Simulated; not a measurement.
**RbCdF3 (Pm-3m): the host for defect calculations**

Before any defect goes in: RbCdF3 (Pm-3m) at rest, and how it screens a charge.

Program: an electronic-structure code. Level of theory: plane-wave PAW DFT, PBEsol; relaxation of the host's cell and atoms; PAW set soft_1, in the first sound run; inputs show where later runs differ. Results are calculated unless marked as measured.

## Step 1: Set-up

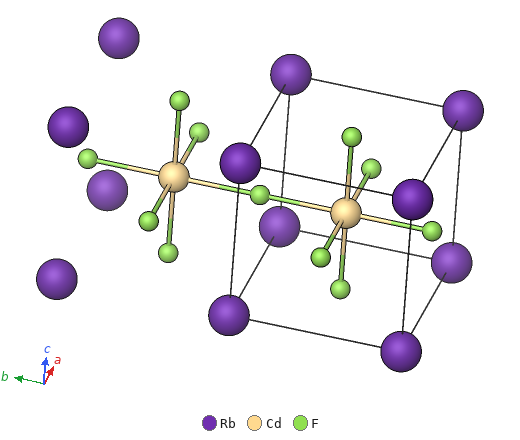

Start, viewed from a free direction; rubidium purple, cadmium orange, fluorine green. 1×2×1 cells are drawn. Some periodic images of atoms are drawn too.

## Step 2: Host cell relaxation

Cell and atoms are relaxed together, until forces and stress fall under their thresholds.

cell/input.yaml

```yaml
crystal:
  lattice:
    - [4.4249807, 0.0, 0.0]
    - [0.0, 4.4249807, 0.0]
    - [0.0, 0.0, 4.4249807]
  atoms:
    - { symbol: Rb, position: [0.0, 0.0, 0.0] }
    - { symbol: Cd, position: [0.5, 0.5, 0.5] }
    - { symbol: F, position: [0.0, 0.5, 0.5] }
    - { symbol: F, position: [0.5, 0.0, 0.5] }
    - { symbol: F, position: [0.5, 0.5, 0.0] }
basis:
  ecutwfc: 420
  xc_grid: 2
hamiltonian:
  xc: pbesol
  pseudopotentials: { kind: paw, paw: { folder: soft_1 }, xc_functional: pbe }
kpoints:
  mp_grid: { grid: [6, 6, 6] }
scf:
  occupations: { method: fixed }
  max_iter: 100
relax:
  f_tol: 0.005
  max_steps: 60
  cell: {}
output:
  forces: true
  stress: true
checkpoint:
  write: "../cell.run"
  compress: false
  write_wavefunctions: false
  write_every: 100000
```

On the command line:

```sh
$ dft run input.yaml --threads 4 --pin off --max-ram 15073MiB --backend cpu --events-out ev --progress --plain --runs-dir out
```

Numbers of over 12 decimals in the logs are rounded to 6 here.

What it wrote:

```text
[... repeated set-up lines and file paths are left out, and long positions are rounded to six places ...]
Engine: dft, aarch64-unknown-linux-gnu
Pseudopotentials: kind: paw
Pseudopotential: Rb, paw, valence charge 9, recommended cutoff 420 eV (normal), soft_1/Rb.paw
Pseudopotential: Cd, paw, valence charge 20, recommended cutoff 420 eV (normal), soft_1/Cd.paw
Pseudopotential: F, paw, valence charge 7, recommended cutoff 420 eV (normal), soft_1/F.paw
Functional definition: PBEsol
  exchange = pbesol_x
  correlation = pbesol_c
Crystal: 5 atoms, lattice volume = 86.643 Å³
Basis set: ecut = 420 eV, 1743 PW (Γ), exchange–correlation on 60×60×60 points (8 copies of the dense FFT grid, shifted against one another)
Bands: 30, of which v1, the nominal top of the filled ones, is band 25 counted from 1 (24 counted from 0)
Symmetry: 48 space group operations
Space group: Pm-3m (ITA 221), of the structure as read, at distance tolerance 4.4e-5 Å
k-points: 20 of 216
Non-local potential: Rb, projectors of the file, l = 0: 3, l = 1: 2, l = 2: 2
Non-local potential: Cd, projectors of the file, l = 0: 3, l = 1: 2, l = 2: 2, l = 3: 1
Non-local potential: F, projectors of the file, l = 0: 2, l = 1: 2, l = 2: 1
PAW form: soft (Blöchl's): semilocal exchange-correlation on the pseudo side does not see the compensation charge
PAW frozen core: Rb, regenerated for the run's functional, and the local potential with it (the file was generated under x = pbe(κ = 0.804, μ = 0.219515), c = pbe(β = 0.066725))
PAW frozen core: Cd, regenerated for the run's functional, and the local potential with it (the file was generated under x = pbe(κ = 0.804, μ = 0.219515), c = pbe(β = 0.066725))
PAW frozen core: F, regenerated for the run's functional, and the local potential with it (the file was generated under x = pbe(κ = 0.804, μ = 0.219515), c = pbe(β = 0.066725))
PAW one-centre angular grid: Rb, 110 points (default); XC on 64 Gauss nodes
PAW one-centre angular grid: Cd, 590 points (default); XC on 64 Gauss nodes
PAW one-centre angular grid: F, 110 points (default); XC on 64 Gauss nodes
Initial density: superposition of atomic densities (chi_scale 0.1, normalization cell, long waves kept (reshape's long-wave potential 0.00 eV rms))
Initial wavefunctions: pseudopotential atomic-orbital guess
Functional: x = pbesol(κ = 0.804, μ = 0.123457), c = pbesol(β = 0.046)
SCF iter   1: F=—  HF=-13815.371897 eV  |F-HF|=—  |Δ(HF+E_count)|=         —  Δρ=2.08e-1  dr2=3.14e1  ethr=3.10e-3  ⟨swp⟩=4.7  Hψ=2191  notcnv=0  defer=53
preconditioner: auto → Resta (q_TF=auto, 2.489 Å⁻¹)  ε∞=3.9  [insulator: Δε(μ)=0.544 eV  Ē_g=14.743 eV  n_scr=26 (ndim 8)  ℏωp=25.2 eV  f_vac=0.041  ε∞_Penn≈3.9]
SCF iter   2: F=—  HF=-13806.959406 eV  |F-HF|=—  |Δ(HF+E_count)|=    8.41e0  Δρ=7.35e-2  dr2=2.63e0  ethr=3.10e-3  ⟨swp⟩=3.9  Hψ=1618  notcnv=0  defer=52
SCF iter   3: F=—  HF=-13806.353763 eV  |F-HF|=—  |Δ(HF+E_count)|=   6.06e-1  Δρ=2.19e-2  dr2=4.81e-1  ethr=3.10e-3  ⟨swp⟩=2.0  Hψ=1204  notcnv=0  defer=15
automatic band count: iteration 3 solves 29 bands in place of 30: the levels show a gap, and the empty bands left out lie too high to hold charge; the band table lists the bands solved (type scf.n_extra_bands for more)
SCF iter   4: F=—  HF=-13806.216933 eV  |F-HF|=—  |Δ(HF+E_count)|=   1.37e-1  Δρ=5.34e-3  dr2=3.55e-2  ethr=9.63e-4  ⟨swp⟩=2.7  Hψ=1061  notcnv=0  defer=31
SCF iter   5: F=—  HF=-13806.215443 eV  |F-HF|=—  |Δ(HF+E_count)|=   1.49e-3  Δρ=2.09e-3  dr2=3.49e-3  ethr=7.11e-5  ⟨swp⟩=2.4  Hψ=1134  notcnv=0  defer=35
SCF iter   6: F=—  HF=-13806.216743 eV  |F-HF|=—  |Δ(HF+E_count)|=   1.30e-3  Δρ=5.28e-4  dr2=1.78e-4  ethr=6.99e-6  ⟨swp⟩=3.0  Hψ=1083  notcnv=0  defer=34
SCF iter   7: F=—  HF=-13806.216796 eV  |F-HF|=—  |Δ(HF+E_count)|=   5.24e-5  Δρ=8.49e-5  dr2=4.78e-6  ethr=3.55e-7  ⟨swp⟩=2.0  Hψ=1102  notcnv=0  defer=33
SCF iter   8: F=—  HF=-13806.216454 eV  |F-HF|=—  |Δ(HF+E_count)|=   3.42e-4  Δρ=2.03e-5  dr2=2.30e-7  ethr=9.56e-9  ⟨swp⟩=2.0  Hψ=986  notcnv=0  defer=9
SCF iter   9: F=-13806.216454 eV  HF=-13806.216454 eV  |F-HF|=2.40e-9  |Δ(HF+E_count)|=   1.52e-7  Δρ=2.36e-6  dr2=2.57e-9  ethr=2.00e-10  ⟨swp⟩=4.4  Hψ=2050  notcnv=0
SCF 1 converged in 9 iterations: F = -13806.216454 eV  dr2 = 2.57e-9
  greatest PAW one-centre occupation: 1.000 electrons in one spin orbital (limit 2), on the Cd atom at site 1 (counted from 0), in its partial waves of l = 0
relax step   1: F+E_penalty+E_count = -13806.21645370 eV  Δ(F+E_penalty+E_count) = +0.000e0 eV  max|allowed force component| = 4.399e-29 eV/Å  Δτ_max = 0.0000 Å  P = -0.575 GPa  Ω = 86.643 Å³  (9 SCF iters, dr2 threshold 1.00e-7 eV, accepted)
[... the SCF cycles and remarks between the steps are left out from here to the last step ...]
relax step   2: F+E_penalty+E_count = -13806.21906342 eV  Δ(F+E_penalty+E_count) = -2.610e-3 eV  max|allowed force component| = 4.170e-29 eV/Å  Δτ_max = 0.0000 Å  P = -0.044 GPa  Ω = 85.929 Å³  energy of the carried Pulay correction = +1.222e-3 eV  (5 SCF iters, dr2 threshold 5.00e-7 eV, accepted)
relax step   3: F+E_penalty+E_count = -13806.21806487 eV  Δ(F+E_penalty+E_count) = +9.986e-4 eV  max|allowed force component| = 1.242e-29 eV/Å  Δτ_max = 0.0000 Å  P = -0.072 GPa  Ω = 85.929 Å³  stress off target by 7.19e-2 GPa  SCF on the basis re-selected at this cell (its energy is not comparable with the rows above)  (7 SCF iters)
relax step   4: F+E_penalty+E_count = -13806.21824814 eV  Δ(F+E_penalty+E_count) = -1.833e-4 eV  max|allowed force component| = 1.250e-28 eV/Å  Δτ_max = 0.0000 Å  P = -0.000 GPa  Ω = 85.833 Å³  energy of the carried Pulay correction = +1.616e-4 eV  (5 SCF iters, dr2 threshold 1.29e-8 eV, accepted)
iter 1 solved again at ethr=2.53e-7 eV; its pass at ethr=3.10e-3 eV (dr2=1.27e-4 eV) is discarded
SCF iter   1: F=—  HF=-13806.218547 eV  |F-HF|=—  |Δ(HF+E_count)|=         —  Δρ=1.28e-5  dr2=4.88e-8  ethr=2.53e-7  ⟨swp⟩=3.5  Hψ=3817  notcnv=0  defer=53
eigensolver tolerance schedule: the retry pair's looser diagonalisation over-reported the residual by 2597.90 of it (diagonalisation noise at 0.27 of the residual, at the tolerance the schedule requests for it); [...]
SCF iter   2: F=—  HF=-13806.218170 eV  |F-HF|=—  |Δ(HF+E_count)|=   3.77e-4  Δρ=9.17e-6  dr2=3.22e-8  ethr=9.75e-11  ⟨swp⟩=3.4  Hψ=1461  notcnv=0  defer=51
SCF iter   3: F=—  HF=-13806.218170 eV  |F-HF|=—  |Δ(HF+E_count)|=   3.91e-9  Δρ=4.68e-6  dr2=6.53e-9  ethr=6.45e-11  ⟨swp⟩=2.0  Hψ=752  notcnv=0  defer=51
SCF iter   4: F=—  HF=-13806.218170 eV  |F-HF|=—  |Δ(HF+E_count)|=   2.39e-9  Δρ=1.46e-6  dr2=7.27e-10  ethr=1.31e-11  ⟨swp⟩=2.0  Hψ=780  notcnv=0  defer=51
SCF iter   5: F=-13806.218170 eV  HF=-13806.218170 eV  |F-HF|=0.00e0  |Δ(HF+E_count)|=  6.31e-10  Δρ=1.63e-7  dr2=3.06e-11  ethr=1.00e-12  ⟨swp⟩=3.1  Hψ=2459  notcnv=0
SCF 5 converged in 5 iterations: F = -13806.218170 eV  dr2 = 3.06e-11
relax step   5: F+E_penalty+E_count = -13806.21816996 eV  Δ(F+E_penalty+E_count) = +7.818e-5 eV  max|allowed force component| = 4.828e-29 eV/Å  Δτ_max = 0.0000 Å  P = -0.002 GPa  Ω = 85.833 Å³  stress off target by 2.45e-3 GPa  SCF on the basis re-selected at this cell (its energy is not comparable with the rows above)  (5 SCF iters)
basis re-selected at this cell: Δ(F+E_penalty+E_count) = +7.818e-5 eV, ΔP = -0.002 GPa vs the last step (what re-selecting the basis moved, of the pressure what is left beyond the Pulay correction that the steps carried, after the strain that the cell walked [...]
SCF converged after 5 iterations
Free energy (F): -13806.218170 eV
Harris-Foulkes:  -13806.218170 eV  (|F-HF|=0.00e0)
Internal energy: -13806.218170 eV  (E = F + TS)
E sigma→0 (E₀):  -13806.218170 eV
Fermi energy:    4.413990 eV
--- Per-component energies (eV) ---
  E_band       = -644.688118
  E_kinetic    = 1213.133879
  E_local      = -6486.969276  (includes V_loc(G=0)·N_el)
  E_nonlocal   = 578.301058
  E_hartree    = 2743.996849
  E_xc         = -505.502084
  E_vxc        = -617.465395  (∫ρ·V_xc dr)
  E_paw        = -7199.840133  (= ΣΔE_a)
  E_vpaw       = -819.683742  (= ΣTr[D̂ρ^β])
  E_aug_tail   = 0.002107  (compensation charges beyond the density's cutoff)
  E_ewald      = -4149.933530
  E_core_change = 0.592960  (= ΣΔE_core)
  E_smearing   = -0.000000  (= −TS)
  E_closure    = 0.000000  (closes the sum)
  Σ components = -13806.218170   (vs F -13806.218170, Δ=0.00e0)
--- Forces (eV/Å), atoms counted from 1 ---
  atom   1  Rb     0.00000000    -0.00000000    -0.00000000
  atom   2  Cd     0.00000000     0.00000000     0.00000000
  atom   3  F      0.00000000     0.00000000     0.00000000
  atom   4  F      0.00000000     0.00000000     0.00000000
  atom   5  F     -0.00000000    -0.00000000     0.00000000
  max |Σ_I F_I| component: 1.17e-28 eV/Å
--- Stress (GPa, compression-positive) ---
       -0.002452       0.000000      -0.000000
        0.000000      -0.002452       0.000000
       -0.000000       0.000000      -0.002452
  P = ⅓ Tr σ = -0.0025 GPa (-0.025 kbar)
--- Relaxed structure (3 steps of the walk, 3 accepted, 2 SCFs on fresh bases) ---
  F+E_penalty+E_count = -13806.21816996 eV   max|allowed force component| = 4.828e-29 eV/Å   (the final SCF, on the basis selected at the relaxed cell)
  cell:  # Å, volume = 85.8330 Å³
    - [4.411146, 0, 0]
    - [0, 4.411146, 0.0]
    - [0, 0.0, 4.411146]
  atoms:
    - { symbol: Rb, position: [0, 0, 0] }
    - { symbol: Cd, position: [0.500000, 0.500000, 0.500000] }
    - { symbol: F, position: [0, 0.500000, 0.500000] }
    - { symbol: F, position: [0.500000, 0, 0.500000] }
    - { symbol: F, position: [0.500000, 0.500000, 0] }
```

Elapsed: 3.9 s, on 4 threads of Arm Neoverse V2, shared host; peak memory 0.39 GiB.

The steps of the relaxation:

| step | energy less that of the first step (eV) | largest force component (eV/Å) | pressure (GPa) | volume (Å³) |
| --- | --- | --- | --- | --- |
| 1 | 0.0000 | 0.0000 | -0.58 | 86.64 |
| 2 | -0.0026 | 0.0000 | -0.04 | 85.93 |
| 3 | -0.0016 | 0.0000 | -0.07 | 85.93 |
| 4 | -0.0018 | 0.0000 | 0.00 | 85.83 |
| 5* | -0.0017 | 0.0000 | 0.00 | 85.83 |

Relaxation steps marked * repeat the geometry before them on a plane-wave basis chosen anew for their cell, so energy and pressure can jump there. The log counts 2 steps on a newly chosen plane-wave basis, not all of them marked here; energy and pressure can jump at such steps.

The run keeps the 48 symmetry operations that it works with, so distortions that break them were not tested.

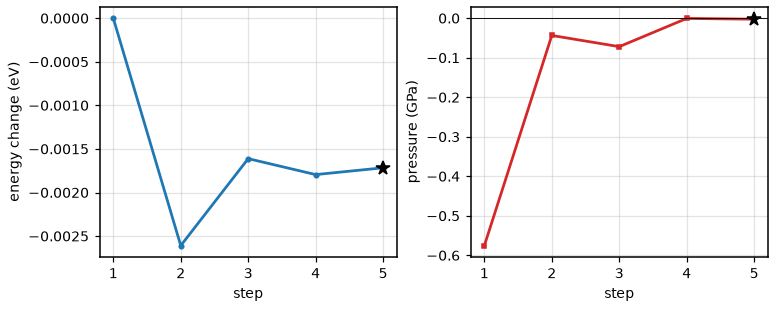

Energy and pressure along the relaxation. Stars mark steps on a basis chosen anew.

| conventional cell, symmetrised | before | after | change |
| --- | --- | --- | --- |
| a (Å) | 4.425 | 4.411 | -0.3 % |
| b (Å) | 4.425 | 4.411 | -0.3 % |
| c (Å) | 4.425 | 4.411 | -0.3 % |
| volume (Å³/atom) | 17.33 | 17.17 | -0.9 % |

Final coordinates:

```xyz
5
Lattice="4.4111 0.0000 0.0000 0.0000 4.4111 0.0000 0.0000 0.0000 4.4111" Properties=species:S:1:pos:R:3 pbc="T T T"
Rb    0.0000    0.0000    0.0000
Cd    2.2056    2.2056    2.2056
F     0.0000    2.2056    2.2056
F     2.2056    0.0000    2.2056
F     2.2056    2.2056    0.0000
```

Numbers from this step:

```yaml
pressure: -0.002452 GPa
```

The relaxation ends with a pressure of 0.00 GPa.

## Step 3: Dielectric tensors of the host

The response to a uniform electric field gives the electronic dielectric tensor.

This step: plane-wave PAW DFPT, PBEsol; dielectric tensors, Born charges and zone-centre modes of the host; PAW set soft_1.

eps/input.yaml

```yaml
crystal:
  lattice:
    - [4.4111459249, 0.0, 0.0]
    - [0.0, 4.4111459249, 0.0]
    - [0.0, 0.0, 4.4111459249]
  atoms:
    - { symbol: Rb, position: [0.0, 0.0, 0.0] }
    - { symbol: Cd, position: [0.5, 0.5, 0.5] }
    - { symbol: F, position: [0.0, 0.5, 0.5] }
    - { symbol: F, position: [0.5, 0.0, 0.5] }
    - { symbol: F, position: [0.5, 0.5, 0.0] }
basis:
  ecutwfc: 420
hamiltonian:
  xc: pbesol
  pseudopotentials: { kind: paw, paw: { folder: soft_1 }, xc_functional: pbe }
kpoints:
  mp_grid: { grid: [6, 6, 6] }
scf:
  occupations: { method: fixed }
  max_iter: 100
phonons:
  method: dfpt
  dielectric: true
  rigid_motions: translations
```

What it wrote:

```text
[...]
Crystal: 5 atoms, lattice volume = 85.833 Å³
Basis set: ecut = 420 eV, 1743 PW (Γ), exchange–correlation on 60×60×60 points (8 copies of the dense FFT grid, shifted against one another)
Bands: 30, of which v1, the nominal top of the filled ones, is band 25 counted from 1 (24 counted from 0)
Symmetry: 48 space group operations
k-points: 80 of 216 (irreducible under 2 space group operations, time reversal used)
[...]
SCF iter   1: F=—  HF=-13815.327319 eV  |F-HF|=—  |Δ(HF+E_count)|=         —  Δρ=2.08e-1  dr2=3.11e1  ethr=3.10e-3  ⟨swp⟩=4.7  Hψ=8804  notcnv=0  defer=208
[...]
SCF iter  11: F=-13806.218170 eV  HF=-13806.218170 eV  |F-HF|=5.46e-12  |Δ(HF+E_count)|=  7.28e-12  Δρ=1.62e-7  dr2=1.37e-11  ethr=1.00e-12  ⟨swp⟩=13.9  Hψ=15123  notcnv=0
SCF 1 converged in 11 iterations: F = -13806.218170 eV  dr2 = 1.37e-11
[...]
DFPT response loops at Γ: preconditioner auto → none (the input reference at scf.mixing.eps_inf says where Resta's filter doesn't serve); β = 0.50; Broyden in place of MSR1
SCF converged after 11 iterations
Free energy (F): -13806.218170 eV
[...]
Internal energy: -13806.218170 eV  (E = F + TS)
E sigma→0 (E₀):  -13806.218170 eV
Fermi energy:    4.413996 eV
[...]
--- Band table (eV; the first three rows and the last of 80) ---
[...]
[... further k-points left out ...]
--- Phonons (Γ-DFPT): 4 representative perturbations + reference, on 80 of 216 k-points (Σ response iterations 13) ---
  k mesh reduced under 2 symmetry operations, with k and −k counted as one. Each operation leaves every solved perturbation unchanged. A smaller set is not considered because the run solves the response to a homogeneous field
  ASR residual: 1.232e-4 → 0.000e0 eV/Å²; symmetrization residual: 2.945e-6 eV/Å²
  ASR residual per site (eV/Å²): 3.27e-5 3.00e-5 1.23e-4 1.23e-4 1.23e-4
  Γ frequencies (cm⁻¹): 0.00 0.00 0.00 56.02 56.02 56.02 78.82 78.82 78.82 123.83 123.83 123.83 406.90 406.90 406.90
  ε∞ (high-frequency dielectric tensor):
        2.480755    -0.000000     0.000000
       -0.000000     2.480755     0.000000
        0.000000     0.000000     2.480755
  ε⁰ (static dielectric tensor: ions relaxed, cell fixed):
       17.002506     0.000000    -0.000000
        0.000000    17.002506     0.000000
       -0.000000     0.000000    17.002506
  ε⁰ − ε∞ (ionic part):
       14.521751     0.000000    -0.000000
        0.000000    14.521751     0.000000
       -0.000000     0.000000    14.521751
  softest optical mode at Γ: 56.02 cm⁻¹; the repairs (sum rule, projections) moved no ω² at Γ by more than (1.55 cm⁻¹)²
  Born effective charges Z* (e; rows j = field, columns β = displacement):
    site 0:
         1.24041    0.00000    0.00000
        -0.00000    1.24041    0.00000
         0.00000    0.00000    1.24041
    site 1:
         2.37227   -0.00000    0.00000
         0.00000    2.37227    0.00000
         0.00000   -0.00000    2.37227
    site 2:
        -1.78377    0.00000    0.00000
         0.00000   -0.91445    0.00000
         0.00000    0.00000   -0.91445
    site 3:
        -0.91445   -0.00000    0.00000
        -0.00000   -1.78377    0.00000
         0.00000    0.00000   -0.91445
    site 4:
        -0.91445    0.00000   -0.00000
        -0.00000   -0.91445   -0.00000
         0.00000    0.00000   -1.78377
  Z* charge neutrality: 1.600e-5 e pre-enforcement
  k-mesh period / interband length: 26.5 Å / 1.12 Å = 23.59 at k = (0.0000, 0.0000, 0.0000), direct gap 4.654 eV — 14 or more, which is no proof of convergence
  optical modes at Γ without the LO–TO term, one row a degenerate level:
      ω (cm⁻¹)  modes    IR ((D/Å)²/amu)
         56.02      3             3.9607
         78.82      3             0.0000
        123.83      3             6.4200
        406.90      3            12.0146
  optical modes at Γ + LO–TO along q̂ = [1.0000, 0.0000, 0.0000]:
      ω (cm⁻¹)  modes    IR ((D/Å)²/amu)
         56.02      2             2.6404
         78.82      3             0.0000
         81.75      1             0.0745
        123.83      2             4.2800
        195.43      1             1.8401
        406.90      2             8.0098
        462.53      1             5.5505
  optical modes at Γ + LO–TO along q̂ = [0.0000, 1.0000, 0.0000]:
      ω (cm⁻¹)  modes    IR ((D/Å)²/amu)
         56.02      2             2.6404
         78.82      3             0.0000
         81.75      1             0.0745
        123.83      2             4.2800
        195.43      1             1.8401
        406.90      2             8.0098
        462.53      1             5.5505
  optical modes at Γ + LO–TO along q̂ = [0.0000, 0.0000, 1.0000]:
      ω (cm⁻¹)  modes    IR ((D/Å)²/amu)
         56.02      2             2.6404
         78.82      3             0.0000
         81.75      1             0.0745
        123.83      2             4.2800
        195.43      1             1.8401
        406.90      2             8.0098
        462.53      1             5.5505
```

Run time: 35 s. Hardware: 4 threads; peak memory 1.1 GiB.

Reading the cycles: dr2 is the Hartree energy of the density residual (eV), the measure of convergence; HF is the Harris–Foulkes estimate of the energy, which meets the free energy F at convergence.

Electronic dielectric tensor:

```
2.48 0.00 0.00
0.00 2.48 0.00
0.00 0.00 2.48
```

Static dielectric tensor:

```
17.00  0.00  0.00
 0.00 17.00  0.00
 0.00  0.00 17.00
```

The electronic dielectric tensor is isotropic, 2.48. The static dielectric tensor is isotropic, 17.00.

## Step 4: Primitive cell on a dense mesh

A dense mesh gives the host's converged energy, against which the supercell's sampling is tested.

This step: plane-wave PAW DFT, PBEsol; single point of the host's primitive cell on a dense mesh; PAW set soft_1.

dense/input.yaml, as its differences from eps/input.yaml of step 3:

```diff
@@ -13,2 +13,3 @@
   ecutwfc: 420
+  xc_grid: 2
 hamiltonian:
@@ -19,7 +20,3 @@
 scf:
-  occupations: { method: fixed }
-  max_iter: 100
-phonons:
-  method: dfpt
-  dielectric: true
-  rigid_motions: translations
+  occupations: { method: fermi_dirac, width: 0.01 }
+  max_iter: 80
```

What it wrote:

```text
[...]
Crystal: 5 atoms, lattice volume = 85.833 Å³
Basis set: ecut = 420 eV, 1743 PW (Γ), exchange–correlation on 60×60×60 points (8 copies of the dense FFT grid, shifted against one another)
Bands: 30, of which v1, the nominal top of the filled ones, is band 25 counted from 1 (24 counted from 0)
Symmetry: 48 space group operations
[...]
k-points: 20 of 216
[...]
SCF iter   1: F=—  HF=-13815.327599 eV  |F-HF|=—  |Δ(HF+E_count)|=         —  Δρ=2.08e-1  dr2=3.11e1  ethr=3.10e-3  ⟨swp⟩=6.5  Hψ=2602  notcnv=0
[...]
SCF iter   9: F=-13806.218170 eV  HF=-13806.218170 eV  |F-HF|=2.40e-9  |Δ(HF+E_count)|=   1.48e-7  Δρ=2.33e-6  dr2=2.44e-9  ethr=2.00e-10  ⟨swp⟩=2.8  Hψ=1187  notcnv=0
SCF 1 converged in 9 iterations: F = -13806.218170 eV  dr2 = 2.44e-9
[...]
SCF converged after 9 iterations
Free energy (F): -13806.218170 eV
[...]
Internal energy: -13806.218170 eV  (E = F + TS)
E sigma→0 (E₀):  -13806.218170 eV
Fermi energy:    5.953118 eV
[...]
```

The job ended after 0.87 s (4 threads; peak memory 0.37 GiB).

(Part 1 of 2 ends here.)

[Logs are printed without paths, hosts, clocks, repeated set-up lines and the standing remarks that a program may print on its own settings, such as how far it seeks lower states.]

[Hosts, paths, dates, database ids (printed as entryN), source tags and the programs' standing remarks are cut or masked in the printed files.]

[Runs of the host that timed out are not shown.]

[For some hosts the program warned that the k-mesh of the response run may be too coarse for force constants and the static dielectric constant; such warnings are not always shown.]
